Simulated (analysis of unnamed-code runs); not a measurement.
# V_Cl in Li₂ZnCl₄: formation energy and charge states

A Cl vacancy (V_Cl) in Li₂ZnCl₄ (Fd3̄m), in a supercell of 56 atoms. The total energies were computed with PBEsol. Formation energies are given with chemical potentials of the pure elements. For Cl this is the Cl-rich limit, where the defect costs the most; other conditions shift all charge states alike. Each straight piece belongs to one charge state, whose charge is the slope; dots mark the transition levels.

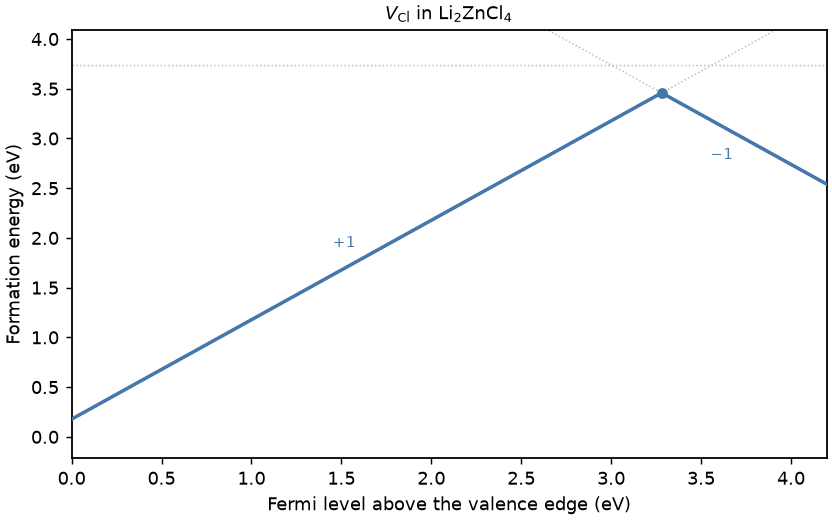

## Read from the plot

1. Which charge state is the lowest with the Fermi level 0.8 eV above the valence edge, and what does the defect cost there?
2. Where is the level ε(+1/−1)?
3. Does it act as a donor or an acceptor when the Fermi level is in the middle of the gap?

## Answers

1. +1, at 0.98 eV.
2. 3.28 eV above the valence edge, which is 0.92 eV below the conduction edge.
3. As a donor: it is positively charged.

Charge states from +1 to −1 were run. Charged states carry corrections for the periodic images and the potential's zero, of up to 0.38 eV. The gap of 4.20 eV is that of PBEsol, which is as a rule too small; with a hybrid functional levels can move by an eV or more too. Whether Li₂ZnCl₄ takes this structure at room conditions isn't tested here.

Measured cost of this study's runs, whether or not they are used above (relaxation of atoms, Li16Zn8Cl31, 55 atoms, k-mesh 1×1×1, cutoff 420 eV), all on 2 threads of Arm Neoverse V1, shared host:

| level | charge | wall time |
| --- | --- | --- |
| PBEsol | -1 | 3.4 min |
| PBEsol, spin-polarised | 0 | 4 min |
| PBEsol | +1 | 2.8 min |
